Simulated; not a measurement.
## Charge state 0 of Cu_Al in AlN (F-43m)

How does the lattice of AlN (F-43m) respond to Cu_Al at charge 0, and which states lie at the filling edge? The model is a cell of 54 host atoms with 1 Al taken out and 1 Cu put in.

Method: plane-wave PAW DFT, r2SCAN; relaxation and single points of a defect supercell.

**1. The starting structure**

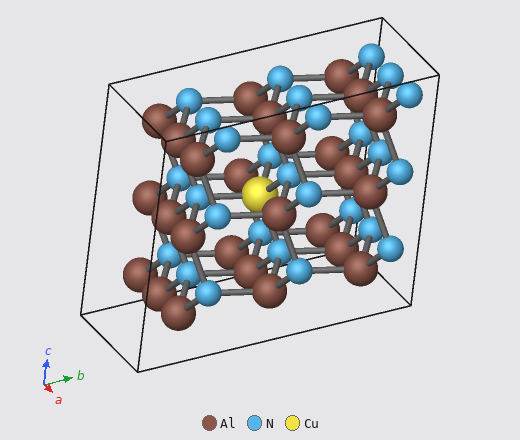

The cell as given, slightly off an axis (aluminium brown, nitrogen blue, copper yellow).

The cell holds 54 atoms: 26 Al, 27 N and 1 Cu. Its edges and angles: a = 9.269 Å, b = 9.269 Å, c = 9.269 Å, α = 60.0°, β = 60.0°, γ = 60.0°. It derives from AlN (space group F-43m). Nearest the centre at fractional (0.333, 0.667, 0.667): Cu35 at 0.00 Å, N34 at 1.89 Å, N30 at 1.89 Å, N18 at 1.89 Å, N36 at 1.89 Å, Al23 at 3.09 Å, Al31 at 3.09 Å, Al5 at 3.09 Å.

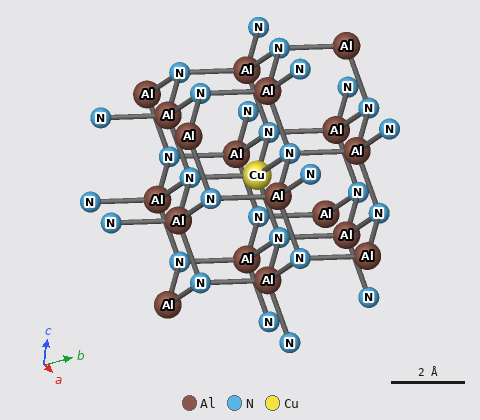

The atoms within 5 Å of the centre.

Coordinates:

```xyz
54
Lattice="0.0000 6.5542 6.5542 6.5542 0.0000 6.5542 6.5542 6.5542 0.0000" Properties=species:S:1:pos:R:3 pbc="T T T"
Al    0.0000    0.0000    0.0000
N     1.0924    1.0924    1.0924
Al    2.1847    2.1847    0.0000
N     3.2771    3.2771    1.0924
Al    4.3695    4.3695    0.0000
N     5.4618    5.4618    1.0924
Al    2.1847    0.0000    2.1847
N     3.2771    1.0924    3.2771
Al    4.3695    2.1847    2.1847
N     5.4618    3.2771    3.2771
Al    6.5542    4.3695    2.1847
N     7.6466    5.4618    3.2771
Al    4.3695    0.0000    4.3695
N     5.4618    1.0924    5.4618
Al    6.5542    2.1847    4.3695
N     7.6466    3.2771    5.4618
Al    8.7389    4.3695    4.3695
N     9.8313    5.4618    5.4618
Al    0.0000    2.1847    2.1847
N     1.0924    3.2771    3.2771
Al    2.1847    4.3695    2.1847
N     3.2771    5.4618    3.2771
Al    4.3695    6.5542    2.1847
N     5.4618    7.6466    3.2771
Al    2.1847    2.1847    4.3695
N     3.2771    3.2771    5.4618
Al    4.3695    4.3695    4.3695
N     5.4618    5.4618    5.4618
Al    6.5542    6.5542    4.3695
N     7.6466    7.6466    5.4618
Al    4.3695    2.1847    6.5542
N     5.4618    3.2771    7.6466
Al    6.5542    4.3695    6.5542
N     7.6466    5.4618    7.6466
Cu    8.7389    6.5542    6.5542
N     9.8313    7.6466    7.6466
Al    0.0000    4.3695    4.3695
N     1.0924    5.4618    5.4618
Al    2.1847    6.5542    4.3695
N     3.2771    7.6466    5.4618
Al    4.3695    8.7389    4.3695
N     5.4618    9.8313    5.4618
Al    2.1847    4.3695    6.5542
N     3.2771    5.4618    7.6466
Al    4.3695    6.5542    6.5542
N     5.4618    7.6466    7.6466
Al    6.5542    8.7389    6.5542
N     7.6466    9.8313    7.6466
Al    4.3695    4.3695    8.7389
N     5.4618    5.4618    9.8313
Al    6.5542    6.5542    8.7389
N     7.6466    7.6466    9.8313
Al    8.7389    8.7389    8.7389
N     9.8313    9.8313    9.8313
```

The host's dielectric constants go in as inputs: 4.64 for the electrons alone, 8.51 with the ions, computed on the host (DFPT, PBEsol, on the r2SCAN cell), and a cell off the functional's own equilibrium shifts the ionic part.

The cell's shortest repeat is 9.3 Å.

**2. Relaxing the atoms, r2SCAN**

Random displacements of about 0.05 Å break the site symmetry at the start, so that the relaxation can reach a distorted minimum if there is one. Forces are taken at one point at (¼, ¼, ¼).

A first try with fixed occupations did not converge (192 cycles in all, 1.7 min). This run has a Fermi–Dirac width of 0.01 eV.

The input, q0.relax_smeared/input.yaml:

```yaml
crystal:
  lattice:
    - [0.0, 6.55418986, 6.55418986]
    - [6.55418986, 0.0, 6.55418986]
    - [6.55418986, 6.55418986, 0.0]
  atoms:
    - { symbol: Al, position: [0.0, 0.0, 0.0] }
    - { symbol: "N", position: [0.08333333, 0.08333333, 0.08333333] }
    - { symbol: Al, position: [0.0, 0.0, 0.33333333] }
    - { symbol: "N", position: [0.08333333, 0.08333333, 0.41666667] }
    - { symbol: Al, position: [0.0, 0.0, 0.66666667] }
    - { symbol: "N", position: [0.08333333, 0.08333333, 0.75] }
    - { symbol: Al, position: [0.0, 0.33333333, 0.0] }
    - { symbol: "N", position: [0.08333333, 0.41666667, 0.08333333] }
    - { symbol: Al, position: [0.0, 0.33333333, 0.33333333] }
    - { symbol: "N", position: [0.08333333, 0.41666667, 0.41666667] }
    - { symbol: Al, position: [0.0, 0.33333333, 0.66666667] }
    - { symbol: "N", position: [0.08333333, 0.41666667, 0.75] }
    - { symbol: Al, position: [0.0, 0.66666667, 0.0] }
    - { symbol: "N", position: [0.08333333, 0.75, 0.08333333] }
    - { symbol: Al, position: [0.0, 0.66666667, 0.33333333] }
    - { symbol: "N", position: [0.08333333, 0.75, 0.41666667] }
    - { symbol: Al, position: [0.0, 0.66666667, 0.66666667] }
    - { symbol: "N", position: [0.08333333, 0.75, 0.75] }
    - { symbol: Al, position: [0.33333333, 0.0, 0.0] }
    - { symbol: "N", position: [0.41666667, 0.08333333, 0.08333333] }
    - { symbol: Al, position: [0.33333333, 0.0, 0.33333333] }
    - { symbol: "N", position: [0.41666667, 0.08333333, 0.41666667] }
    - { symbol: Al, position: [0.33333333, 0.0, 0.66666667] }
    - { symbol: "N", position: [0.41666667, 0.08333333, 0.75] }
    - { symbol: Al, position: [0.33333333, 0.33333333, 0.0] }
    - { symbol: "N", position: [0.41666667, 0.41666667, 0.08333333] }
    - { symbol: Al, position: [0.33333333, 0.33333333, 0.33333333] }
    - { symbol: "N", position: [0.41666667, 0.41666667, 0.41666667] }
    - { symbol: Al, position: [0.33333333, 0.33333333, 0.66666667] }
    - { symbol: "N", position: [0.41666667, 0.41666667, 0.75] }
    - { symbol: Al, position: [0.33333333, 0.66666667, 0.0] }
    - { symbol: "N", position: [0.41666667, 0.75, 0.08333333] }
    - { symbol: Al, position: [0.33333333, 0.66666667, 0.33333333] }
    - { symbol: "N", position: [0.41666667, 0.75, 0.41666667] }
    - { symbol: Cu, position: [0.33333333, 0.66666667, 0.66666667] }
    - { symbol: "N", position: [0.41666667, 0.75, 0.75] }
    - { symbol: Al, position: [0.66666667, 0.0, 0.0] }
    - { symbol: "N", position: [0.75, 0.08333333, 0.08333333] }
    - { symbol: Al, position: [0.66666667, 0.0, 0.33333333] }
    - { symbol: "N", position: [0.75, 0.08333333, 0.41666667] }
    - { symbol: Al, position: [0.66666667, 0.0, 0.66666667] }
    - { symbol: "N", position: [0.75, 0.08333333, 0.75] }
    - { symbol: Al, position: [0.66666667, 0.33333333, 0.0] }
    - { symbol: "N", position: [0.75, 0.41666667, 0.08333333] }
    - { symbol: Al, position: [0.66666667, 0.33333333, 0.33333333] }
    - { symbol: "N", position: [0.75, 0.41666667, 0.41666667] }
    - { symbol: Al, position: [0.66666667, 0.33333333, 0.66666667] }
    - { symbol: "N", position: [0.75, 0.41666667, 0.75] }
    - { symbol: Al, position: [0.66666667, 0.66666667, 0.0] }
    - { symbol: "N", position: [0.75, 0.75, 0.08333333] }
    - { symbol: Al, position: [0.66666667, 0.66666667, 0.33333333] }
    - { symbol: "N", position: [0.75, 0.75, 0.41666667] }
    - { symbol: Al, position: [0.66666667, 0.66666667, 0.66666667] }
    - { symbol: "N", position: [0.75, 0.75, 0.75] }
  host:
    repeats: [3, 3, 3]
    atoms:
      - { symbol: Al, position: [0.0, 0.0, 0.0] }
      - { symbol: "N", position: [0.25, 0.25, 0.25] }
basis:
  ecutwfc: 500
  xc_grid: 2
hamiltonian:
  xc: r2scan
  pseudopotentials: { kind: paw, paw: { folder: soft_1 } }
kpoints:
  mp_grid: { grid: [1, 1, 1], shift: [0.25, 0.25, 0.25] }
scf:
  occupations: { method: fermi_dirac, width: 0.01 }
  max_iter: 60
output:
  forces: true
  charged_corrections:
    epsilon: 4.64
    static_epsilon: 8.51
    defect_position: [0.333333, 0.666667, 0.666667]
relax:
  f_tol: 0.02
  max_steps: 80
  random_displacement: { amplitude: 0.05, seed: 8991 }
checkpoint:
  write: "../q0.relax_smeared.run"
  compress: false
  write_wavefunctions: true
  write_every: 100000
```

Run with:

```
> dft run input.yaml --threads 4 --pin off --max-ram 7536MiB --backend cpu --events-out ev --progress --plain --runs-dir out
```

Numbers of over 12 decimals in the logs are rounded to 6 here.

What it wrote:

```text
[... repeated set-up lines and file paths are left out, and long positions are rounded to six places ...]
Engine: dft, aarch64-unknown-linux-gnu
Pseudopotentials: kind: paw
Pseudopotential: Al, paw, valence charge 3, recommended cutoff 500 eV (meta_gga), soft_1/Al.paw
Pseudopotential: N, paw, valence charge 5, recommended cutoff 500 eV (meta_gga), soft_1/N.paw
Pseudopotential: Cu, paw, valence charge 19, recommended cutoff 500 eV (meta_gga), soft_1/Cu.paw
Functional definition: r2SCAN
  parameter k0 = 0.174
  parameter k1 = 0.065
  parameter a1 = 4.9479
  exchange = r2scan_x(k0 = k0, k1 = k1, a1 = a1)
  correlation = r2scan_c
Crystal: 54 atoms, lattice volume = 563.102 Å³
Basis set: ecut = 500 eV, 14331 PW (Γ), exchange–correlation on 144×144×144 points (8 copies of the dense FFT grid, shifted against one another)
Bands: 170, of which v1, the nominal top of the filled ones, is band 116 counted from 1 (115 counted from 0)
Symmetry: 1 space group operations
k-points: 1
Non-local potential: Al, projectors of the file, l = 0: 2, l = 1: 2, l = 2: 1
Non-local potential: N, projectors of the file, l = 0: 2, l = 1: 2, l = 2: 1
Non-local potential: Cu, projectors of the file, l = 0: 3, l = 1: 2, l = 2: 3, l = 3: 1
PAW form: soft (Blöchl's): semilocal exchange-correlation on the pseudo side does not see the compensation charge
PAW frozen core: Al, regenerated for the run's functional (the file was generated under x = pbe(κ = 0.804, μ = 0.219515), c = pbe(β = 0.066725))
PAW frozen core: N, regenerated for the run's functional (the file was generated under x = pbe(κ = 0.804, μ = 0.219515), c = pbe(β = 0.066725))
PAW frozen core: Cu, regenerated for the run's functional (the file was generated under x = pbe(κ = 0.804, μ = 0.219515), c = pbe(β = 0.066725))
PAW one-centre angular grid: Al, 302 points (default); XC on 160 Gauss nodes
PAW one-centre angular grid: N, 302 points (default); XC on 160 Gauss nodes
PAW one-centre angular grid: Cu, 590 points (default); XC on 160 Gauss nodes
Initial density: superposition of atomic densities (chi_scale 0.1, normalization cell, long waves kept (reshape's long-wave potential 0.24 eV rms))
Initial wavefunctions: pseudopotential atomic-orbital guess
Functional: x = r2scan, c = r2scan; τ floored in thin density (d = 2e-4 eV/Å³)
SCF iter   1: F=—  HF=-31174.857191 eV  |F-HF|=—  |Δ(HF+E_count)|=         —  Δρ=1.35e-1  dr2=1.26e2  dr2_τ=1.42e1  ethr=3.10e-3  ⟨swp⟩=6.0  Hψ=723  notcnv=0  defer=25
preconditioner: auto → Resta (q_TF=auto, 2.353 Å⁻¹)  ε∞=3.5  [insulator: Δε(μ)=0.099 eV  Ē_g=14.921 eV  σ=0.010 eV  W_gap=0.99  n_scr=136 (ndim 8)  ℏωp=23.4 eV  f_vac=0.000  D(μ)=2.83/eV (n_scr^D=8)  ε∞_Penn≈3.5]
SCF iter   2: F=—  HF=-31146.113260 eV  |F-HF|=—  |Δ(HF+E_count)|=    2.87e1  Δρ=6.08e-2  dr2=1.52e1  dr2_τ=2.75e0  ethr=3.10e-3  ⟨swp⟩=4.0  Hψ=437  notcnv=0  defer=49
SCF iter   3: F=—  HF=-31150.010728 eV  |F-HF|=—  |Δ(HF+E_count)|=    3.90e0  Δρ=5.99e-2  dr2=1.59e1  dr2_τ=7.64e-1  ethr=3.10e-3  ⟨swp⟩=2.0  Hψ=317  notcnv=0  defer=49
SCF iter   4: F=—  HF=-31148.122356 eV  |F-HF|=—  |Δ(HF+E_count)|=    1.89e0  Δρ=3.32e-2  dr2=3.90e0  dr2_τ=1.22e-1  ethr=3.10e-3  ⟨swp⟩=4.0  Hψ=319  notcnv=0  defer=49
SCF iter   5: F=—  HF=-31148.531933 eV  |F-HF|=—  |Δ(HF+E_count)|=   4.10e-1  Δρ=2.72e-2  dr2=4.22e0  dr2_τ=2.00e-1  ethr=1.68e-3  ⟨swp⟩=2.0  Hψ=317  notcnv=0  defer=49
SCF iter   6: F=—  HF=-31148.022555 eV  |F-HF|=—  |Δ(HF+E_count)|=   5.09e-1  Δρ=6.52e-3  dr2=2.08e-1  dr2_τ=3.21e-2  ethr=1.68e-3  ⟨swp⟩=2.0  Hψ=202  notcnv=0  defer=49
SCF iter   7: F=—  HF=-31148.040112 eV  |F-HF|=—  |Δ(HF+E_count)|=   1.76e-2  Δρ=1.23e-2  dr2=5.16e-1  dr2_τ=2.59e-2  ethr=8.95e-5  ⟨swp⟩=2.0  Hψ=129  notcnv=0  defer=49
SCF iter   8: F=—  HF=-31148.020071 eV  |F-HF|=—  |Δ(HF+E_count)|=   2.00e-2  Δρ=2.63e-3  dr2=2.40e-2  dr2_τ=1.32e-3  ethr=8.95e-5  ⟨swp⟩=1.0  Hψ=121  notcnv=0  defer=49
SCF iter   9: F=—  HF=-31148.023454 eV  |F-HF|=—  |Δ(HF+E_count)|=   3.38e-3  Δρ=5.35e-3  dr2=1.18e-1  dr2_τ=4.53e-3  ethr=1.03e-5  ⟨swp⟩=2.0  Hψ=128  notcnv=0  defer=49  recentre
SCF iter  10: F=—  HF=-31148.029716 eV  |F-HF|=—  |Δ(HF+E_count)|=   6.26e-3  Δρ=8.80e-3  dr2=3.24e-1  dr2_τ=1.09e-2  ethr=1.03e-5  ⟨swp⟩=2.0  Hψ=173  notcnv=0  defer=49
SCF iter  11: F=—  HF=-31148.022122 eV  |F-HF|=—  |Δ(HF+E_count)|=   7.59e-3  Δρ=2.88e-3  dr2=3.40e-2  dr2_τ=1.32e-3  ethr=1.03e-5  ⟨swp⟩=2.0  Hψ=128  notcnv=0  defer=49
SCF iter  12: F=—  HF=-31148.021616 eV  |F-HF|=—  |Δ(HF+E_count)|=   5.05e-4  Δρ=1.07e-3  dr2=4.75e-3  dr2_τ=6.90e-5  ethr=1.03e-5  ⟨swp⟩=2.0  Hψ=124  notcnv=0  defer=49
SCF iter  13: F=—  HF=-31148.021251 eV  |F-HF|=—  |Δ(HF+E_count)|=   3.65e-4  Δρ=8.38e-5  dr2=3.30e-5  dr2_τ=2.03e-6  ethr=2.05e-6  ⟨swp⟩=1.0  Hψ=170  notcnv=0  defer=49
SCF iter  14: F=—  HF=-31148.021254 eV  |F-HF|=—  |Δ(HF+E_count)|=   2.84e-6  Δρ=1.44e-4  dr2=8.25e-5  dr2_τ=3.08e-6  ethr=4.31e-9  ⟨swp⟩=4.0  Hψ=454  notcnv=0
SCF iter  15: F=—  HF=-31148.021250 eV  |F-HF|=—  |Δ(HF+E_count)|=   3.93e-6  Δρ=5.77e-5  dr2=1.21e-5  dr2_τ=3.35e-7  ethr=1.42e-8  ⟨swp⟩=2.0  Hψ=238  notcnv=0  defer=49
SCF iter  16: F=-31148.021249 eV  HF=-31148.021250 eV  |F-HF|=1.56e-6  |Δ(HF+E_count)|=   2.20e-7  Δρ=2.17e-5  dr2=2.28e-6  dr2_τ=1.45e-7  ethr=4.31e-9  ⟨swp⟩=3.0  Hψ=408  notcnv=0
[...]
relax step  11: F+E_penalty+E_count = -31149.52953991 eV  Δ(F+E_penalty+E_count) = +2.054e-1 eV  max|allowed force component| = 9.193e-1 eV/Å  Δτ_max = 0.1444 Å  (12 SCF iters, dr2 threshold 5.90e-7 eV, rejected (line search))
relax step  12: F+E_penalty+E_count = -31149.73500050 eV  Δ(F+E_penalty+E_count) = -7.588e-5 eV  max|allowed force component| = 2.590e-2 eV/Å  Δτ_max = 0.0012 Å  (16 SCF iters, accepted)
relax step  13: F+E_penalty+E_count = -31149.66849579 eV  Δ(F+E_penalty+E_count) = +6.650e-2 eV  max|allowed force component| = 3.998e-1 eV/Å  Δτ_max = 0.0976 Å  (12 SCF iters, dr2 threshold 6.71e-7 eV, rejected (line search))
relax step  14: F+E_penalty+E_count = -31149.72062268 eV  Δ(F+E_penalty+E_count) = +1.438e-2 eV  max|allowed force component| = 2.596e-1 eV/Å  Δτ_max = 0.0282 Å  (16 SCF iters, rejected (line search))
relax step  15: F+E_penalty+E_count = -31149.73546929 eV  Δ(F+E_penalty+E_count) = -4.688e-4 eV  max|allowed force component| = 2.256e-2 eV/Å  Δτ_max = 0.0057 Å  (16 SCF iters, accepted)
relax step  16: F+E_penalty+E_count = -31149.73576227 eV  Δ(F+E_penalty+E_count) = -2.930e-4 eV  max|allowed force component| = 3.104e-2 eV/Å  Δτ_max = 0.0147 Å  (14 SCF iters, accepted)
relax step  17: F+E_penalty+E_count = -31149.73415563 eV  Δ(F+E_penalty+E_count) = +1.607e-3 eV  max|allowed force component| = 1.073e-1 eV/Å  Δτ_max = 0.0105 Å  (11 SCF iters, dr2 threshold 7.31e-7 eV, rejected (line search))
relax step  18: F+E_penalty+E_count = -31149.73601885 eV  Δ(F+E_penalty+E_count) = -2.566e-4 eV  max|allowed force component| = 5.885e-3 eV/Å  Δτ_max = 0.0047 Å  (12 SCF iters, accepted)
[...]
relax step  19: F+E_penalty+E_count = -31149.73605196 eV  Δ(F+E_penalty+E_count) = -3.312e-5 eV  max|allowed force component| = 4.868e-3 eV/Å  Δτ_max = 0.0019 Å  (13 SCF iters, accepted)
NSCF: frozen V_eff on 1 k-points
the band table was solved once a step of the walk had ended and its energy, with any forces and stress, was formed, with the checks that follow a solve (866 applications of the Hamiltonian). They found nothing against the state; [...]
iter 1 solved again at ethr=2.42e-12 eV; its pass at ethr=3.10e-3 eV (dr2=5.60e-9 eV) is discarded
SCF iter   1: F=—  HF=-31149.736052 eV  |F-HF|=—  |Δ(HF+E_count)|=         —  Δρ=1.02e-6  dr2=5.53e-9  dr2_τ=1.73e-10  ethr=2.42e-12  ⟨swp⟩=1.0  Hψ=474  notcnv=0
SCF iter   2: F=-31149.736052 eV  HF=-31149.736052 eV  |F-HF|=8.28e-8  |Δ(HF+E_count)|=   2.15e-9  Δρ=4.41e-6  dr2=9.84e-8  dr2_τ=4.23e-9  ethr=2.38e-12  ⟨swp⟩=2.0  Hψ=291  notcnv=0
SCF 20 converged in 2 iterations: F = -31149.736052 eV  dr2 = 9.84e-8
NSCF: frozen V_eff on 1 k-points
the band table was solved once a step of the walk had ended and its energy, with any forces and stress, was formed, with the checks that follow a solve (669 applications of the Hamiltonian). They found nothing against the state; [...]
SCF converged after 2 iterations
Free energy (F): -31149.736052 eV
Harris-Foulkes:  -31149.736052 eV  (|F-HF|=8.28e-8)
Internal energy: -31149.710241 eV  (E = F + TS)
E sigma→0 (E₀):  -31149.723147 eV
Entropy (-TS):   -0.025811 eV (-0.478 meV/atom)
Fermi energy:    7.792004 eV
--- Per-component energies (eV) ---
  E_band       = -219.541629
  E_kinetic    = 4493.059341
  E_local      = -13111.680400  (includes V_loc(G=0)·N_el)
  E_nonlocal   = 2058.647086
  E_hartree    = 5416.828677
  E_xc         = -2623.528102
  E_vxc        = -3236.535901  (∫ρ·V_xc dr)
  E_paw        = -17682.828273  (= ΣΔE_a)
  E_vpaw       = -1430.498404  (= ΣTr[D̂ρ^β])
  E_aug_tail   = 0.000239  (compensation charges beyond the density's cutoff)
  E_vtau       = 173.809192  (kinetic-family band-sum trace: ∫τ·v_τ [+ j·A + Jᵃ·Aᵃ] dr)
  E_ewald      = -9697.546643
  E_core_change = -2.662167  (= ΣΔE_core)
  E_smearing   = -0.025811  (= −TS)
  E_closure    = -0.000000  (closes the sum)
  Σ components = -31149.736052   (vs F -31149.736052, Δ=0.00e0)
--- Forces (eV/Å), atoms counted from 1 ---
  atom   1  Al     0.00005304     0.00117849    -0.00056439
  atom   2  N     -0.00043291    -0.00036946    -0.00053334
  [... 2 atoms left out ...]
  atom   5  Al    -0.00303557    -0.00114312     0.00001413
  [... 7 atoms left out ...]
  atom  13  Al    -0.00012511    -0.00177421    -0.00053369
  [... 4 atoms left out ...]
  atom  18  N     -0.00138433    -0.00080379    -0.00104379
  [... 4 atoms left out ...]
  atom  23  Al    -0.00100072     0.00172047     0.00100896
  [... 6 atoms left out ...]
  atom  30  N     -0.00000054    -0.00102974     0.00030895
  atom  31  Al     0.00279056     0.00138266     0.00467563
  [... 2 atoms left out ...]
  atom  34  N     -0.00119013    -0.00168059     0.00092869
  atom  35  Cu     0.00148746     0.00062842    -0.00028252
  atom  36  N     -0.00089900    -0.00110255     0.00020230
  [... 16 atoms left out ...]
  atom  53  Al     0.00181705    -0.00138441     0.00267695
  [... 1 atom left out ...]
  max |Σ_I F_I| component: 7.66e-3 eV/Å
--- Band table (eV) ---
  k-point 0: bands = ["-108.5937", "-64.5754", "-64.5040", "-64.1162", [... 162 left out ...] "18.0564", "18.0667", "18.1717", "18.8274"]
--- Relaxed structure (19 steps of the walk, 14 accepted, 0 SCFs on fresh bases) ---
  F+E_penalty+E_count = -31149.73605196 eV   max|allowed force component| = 4.868e-3 eV/Å
  atoms:
    - { symbol: Al, position: [0.000897, -8.547148233740195e-6, -0.001396] }
    - { symbol: N, position: [0.083661, 0.083993, 0.082587] }
    [... 2 atoms left out ...]
    - { symbol: Al, position: [0.001097, 0.001580, 0.663966] }
    [... 7 atoms left out ...]
    - { symbol: Al, position: [0.001133, 0.665365, 0.000130] }
    [... 4 atoms left out ...]
    - { symbol: N, position: [0.070700, 0.752076, 0.750622] }
    [... 4 atoms left out ...]
    - { symbol: Al, position: [0.335286, -0.000267, 0.665462] }
    [... 6 atoms left out ...]
    - { symbol: N, position: [0.418232, 0.406379, 0.755563] }
    - { symbol: Al, position: [0.335298, 0.666848, -0.001689] }
    [... 2 atoms left out ...]
    - { symbol: N, position: [0.418205, 0.756988, 0.404987] }
    - { symbol: Cu, position: [0.331397, 0.670419, 0.668972] }
    - { symbol: N, position: [0.425384, 0.753670, 0.752261] }
    [... 16 atoms left out ...]
    - { symbol: Al, position: [0.668578, 0.667208, 0.665820] }
    [... 1 atom left out ...]
```

Wall time 3.1 min (4 threads of Arm Neoverse V2, shared host); peak memory 1.2 GiB.

(Part 1 of 2 ends here.)

[Logs are printed without paths, hosts, clocks, repeated set-up lines and the standing remarks that a program may print on its own settings, such as how far it seeks lower states.]

[Hosts, paths, dates, database ids (printed as entryN), source tags and the programs' standing remarks are cut or masked in the printed files.]

[A defect's name tells the site on which it was built; relaxed atoms can leave that site.]

[For some hosts the program warned that the k-mesh of the response run may be too coarse for force constants and the static dielectric constant; such warnings are not shown here.]
